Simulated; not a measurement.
# TaRu: single-point calculation

The run: single-point calculation of TaRu (P4/mmm, 2 atoms in the cell). Method and program: DFT, RPBE, plane waves, PAW, no spin polarisation.

The structure derives from an entry of the Crystallography Open Database.

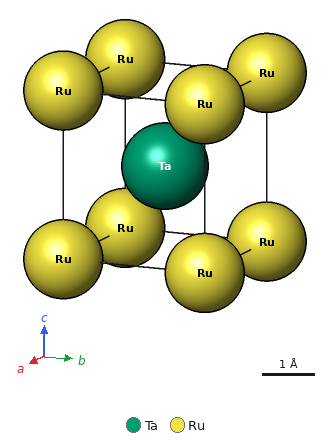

Fig. 1: The structure as given in the input (spheres-only view of the cell of the calculation, set on other vectors, seen slightly off an axis). An atom can appear more than once, as a periodic image.

**Input file**
```yaml
crystal:
  lattice:
    - [3.3872292745, 0.0, 0.0]
    - [0.0, 4.275813259, 0.0]
    - [0.0, 2.1379066295, 2.1379066295]
  atoms:
    - { symbol: Ta, position: [0.5, 0.5, 0.0] }
    - { symbol: Ru, position: [0.0, 0.0, 0.0] }
kpoints:
  mp_grid: { grid: [12, 10, 20] }
hamiltonian:
  xc: rpbe
scf:
  occupations: { method: gaussian, width: 0.1 }
output:
  forces: true
  eigenvalues: true
  stress: true
```

Hardware: 2 threads of Intel Xeon (Sapphire Rapids), 192 GiB of memory available, shared host.

Run as:
```bash
dft run input.yaml --threads 2 --pin off --max-ram 5120MiB --backend cpu --events-out ev --progress --plain --runs-dir out
```

**The program's output**
```
Engine: dft, x86_64-unknown-linux-gnu
Pseudopotentials: kind: paw
Pseudopotential: Ta, paw, valence charge 13, recommended cutoff 420 eV (normal), Ta.paw
Pseudopotential: Ru, paw, valence charge 16, recommended cutoff 420 eV (normal), Ru.paw
Functional definition: RPBE
  parameter kappa = 0.804
  parameter beta = 0.06672455060314922
  exchange = rpbe_x(kappa = kappa, mu = beta*pi^2/3)
  correlation = pbe_c(beta = beta)
Crystal: 2 atoms, lattice volume = 30.964 Å³
Basis set: ecut = 420 eV, 595 PW (Γ), exchange–correlation on 48×60×48 points (8 copies of the dense FFT grid, shifted against one another)
Bands: 19, of which v1, the nominal top of the filled ones, is band 15 counted from 1 (14 counted from 0)
Symmetry: 16 space group operations
Space group: P4/mmm (ITA 123), of the structure as read, at distance tolerance 3.1e-5 Å
k-points: 252 of 2400
Non-local potential: Ta, projectors of the file, l = 0: 3, l = 1: 2, l = 2: 2, l = 3: 1
Non-local potential: Ru, projectors of the file, l = 0: 3, l = 1: 2, l = 2: 2, l = 3: 1
PAW form: soft (Blöchl's): semilocal exchange-correlation on the pseudo side does not see the compensation charge
PAW frozen core: Ta, regenerated for the run's functional, and the local potential with it (the file was generated under x = pbe(κ = 0.804, μ = 0.2195149727645171), c = pbe(β = 0.06672455060314922))
PAW frozen core: Ru, regenerated for the run's functional, and the local potential with it (the file was generated under x = pbe(κ = 0.804, μ = 0.2195149727645171), c = pbe(β = 0.06672455060314922))
PAW one-centre angular grid: Ta, 590 points (default); XC on 64 Gauss nodes
PAW one-centre angular grid: Ru, 590 points (default); XC on 64 Gauss nodes
Initial density: superposition of atomic densities (neutral atoms: chi_scale 0, normalization atom), corrected by the library's trained network
Initial wavefunctions: pseudopotential atomic-orbital guess
Functional: x = rpbe, c = pbe(β = 0.06672455060314922)
SCF iter   1: F=—  HF=-15831.365201 eV  |F-HF|=—  |Δ(HF+E_count)|=         —  Δρ=7.02e-3  dr2=2.61e-2  ethr=1.77e-3  ⟨swp⟩=5.1  Hψ=20282  notcnv=0
preconditioner: auto → none  [metal: Δε(μ)=0.008 eV  Ē_g=5.719 eV  σ=0.100 eV  W_gap=0.04  n_scr=6 (ndim 8)  ℏωp=24.1 eV  f_vac=0.000  D(μ)=1.60/eV (n_scr^D=18)  sad-step TF]
SCF iter   2: F=—  HF=-15831.365103 eV  |F-HF|=—  |Δ(HF+E_count)|=   9.77e-5  Δρ=5.44e-3  dr2=1.73e-2  ethr=9.01e-5  ⟨swp⟩=1.3  Hψ=6887  notcnv=0
SCF iter   3: F=—  HF=-15831.363066 eV  |F-HF|=—  |Δ(HF+E_count)|=   2.04e-3  Δρ=1.19e-3  dr2=7.23e-4  ethr=5.96e-5  ⟨swp⟩=1.3  Hψ=4808  notcnv=0
SCF iter   4: F=—  HF=-15831.362956 eV  |F-HF|=—  |Δ(HF+E_count)|=   1.10e-4  Δρ=3.11e-4  dr2=2.82e-5  ethr=2.49e-6  ⟨swp⟩=2.2  Hψ=6873  notcnv=0
SCF iter   5: F=—  HF=-15831.362980 eV  |F-HF|=—  |Δ(HF+E_count)|=   2.38e-5  Δρ=5.22e-5  dr2=3.96e-7  ethr=9.74e-8  ⟨swp⟩=2.1  Hψ=6786  notcnv=0
SCF iter   6: F=-15831.362980 eV  HF=-15831.362980 eV  |F-HF|=3.83e-9  |Δ(HF+E_count)|=   2.24e-8  Δρ=6.56e-6  dr2=4.48e-9  ethr=3.45e-10  ⟨swp⟩=6.0  Hψ=21493  notcnv=0
SCF 1 converged in 6 iterations: F = -15831.362980 eV  dr2 = 4.48e-9
  greatest PAW one-centre occupation: 0.999 electrons in one spin orbital (limit 2), on the Ta atom at site 0 (counted from 0), in its partial waves of l = 0
```

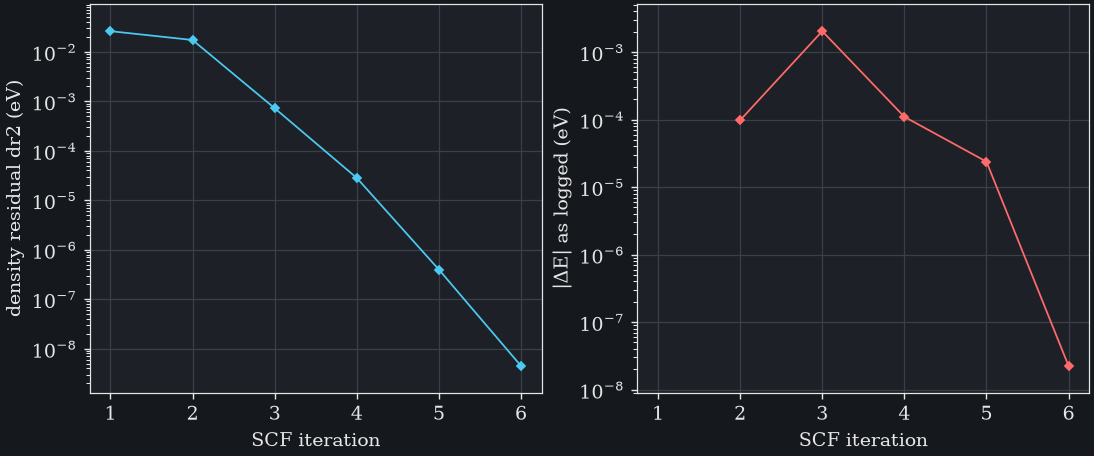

Fig. 2: Convergence of the self-consistent field: density residual dr2 and size of the energy change against the SCF iteration. The residual falls at every step.

```
SCF converged after 6 iterations
Free energy (F): -15831.362980 eV
Harris-Foulkes:  -15831.362980 eV  (|F-HF|=3.83e-9)
Internal energy: -15831.354517 eV  (E = F + TS)
E sigma→0 (E₀):  -15831.358749 eV
Entropy (-TS):   -0.008463 eV (-4.232 meV/atom)
Fermi energy:    22.016404 eV
--- Per-component energies (eV) ---
  E_band       = -155.025876
  E_kinetic    = 882.712108
  E_local      = -1890.777664  (includes V_loc(G=0)·N_el)
  E_nonlocal   = 355.892684
  E_hartree    = 637.631101
  E_xc         = -410.649473
  E_vxc        = -444.630501  (∫ρ·V_xc dr)
  E_paw        = -11876.984296  (= ΣΔE_a)
  E_vpaw       = -333.486281  (= ΣTr[D̂ρ^β])
  E_aug_tail   = -0.000034  (compensation charges beyond the density's cutoff)
  E_ewald      = -3529.050920
  E_core_change = -0.128024  (= ΣΔE_core)
  E_smearing   = -0.008463  (= −TS)
  E_closure    = 0.000000  (closes the sum)
  Σ components = -15831.362980   (vs F -15831.362980, Δ=0.00e0)
--- Forces (eV/Å), atoms counted from 1 ---
  atom   1  Ta     0.00000000     0.00000000    -0.00000000
  atom   2  Ru     0.00000000     0.00000000    -0.00000000
  max |Σ_I F_I| component: 4.26e-29 eV/Å
--- Stress (GPa, compression-positive) ---
       12.179935      -0.000000      -0.000000
       -0.000000      13.025757       0.000000
       -0.000000       0.000000      13.025757
  P = ⅓ Tr σ = 12.7438 GPa (127.438 kbar)
--- Band table (eV; the first three rows and the last of 252) ---
  k-point 0: bands = ["-50.9164", "-46.3516", "-20.9294", "-20.8772", "-20.8772", "-12.7861", "-12.6284", "-12.6284", "13.2897", "16.0278", "16.2762", "19.6174", "19.6174", "20.5571", "22.4311", "23.9163", "26.5034", "26.6119", "26.6119"]
  k-point 1: bands = ["-50.9156", "-46.3506", "-20.9278", "-20.8814", "-20.8801", "-12.7860", "-12.6431", "-12.6389", "13.4154", "16.1073", "16.3637", "19.5491", "19.6996", "20.5194", "22.4642", "23.8365", "25.8079", "26.1401", "26.6021"]
  k-point 2: bands = ["-50.9133", "-46.3477", "-20.9231", "-20.8936", "-20.8890", "-12.7852", "-12.6844", "-12.6691", "13.7807", "16.3334", "16.6234", "19.3555", "19.9237", "20.3958", "22.5645", "23.6477", "24.5599", "25.2520", "26.5818"]
  k-point 251: bands = ["-50.8973", "-46.3256", "-21.0687", "-20.9742", "-20.8471", "-13.0659", "-12.8763", "-12.5930", "15.8430", "16.1957", "18.5267", "18.5613", "21.1240", "22.6011", "22.6910", "22.6948", "23.0741", "26.4347", "26.4467"]
```

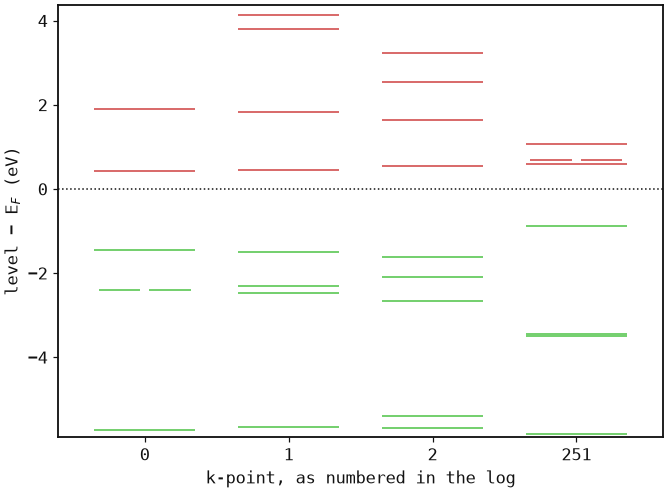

Fig. 3: Kohn–Sham levels near the Fermi level (dotted) at the few k-points that the log prints; levels within 0.02 eV of each other stand side by side. The system is metallic on the full mesh.

**Key numbers**

```tsv
quantity	value
outcome	converged
space group (tolerance 0.01 Å)	P4/mmm (123)
electrons treated	29
free energy	−15831.3630 eV
Fermi energy	22.016 eV
gap on the k-point mesh	none (metallic)
pressure	12.74 GPa
largest force (length of the vector)	under 0.001 eV/Å
wall time	3.8 s (CPU time 6.7 s)
peak memory	0.45 GiB
```

Settings chosen away from the usual ones: hamiltonian.xc set to rpbe (from pbesol); kpoints.mp_grid.grid set to [12, 10, 20] (from [10, 8, 16]); basis.ecutwfc removed. Spin–orbit coupling is left out, which matters for Ta. The cell is under a pressure of 12.7 GPa at this level, so it is not at its equilibrium volume.
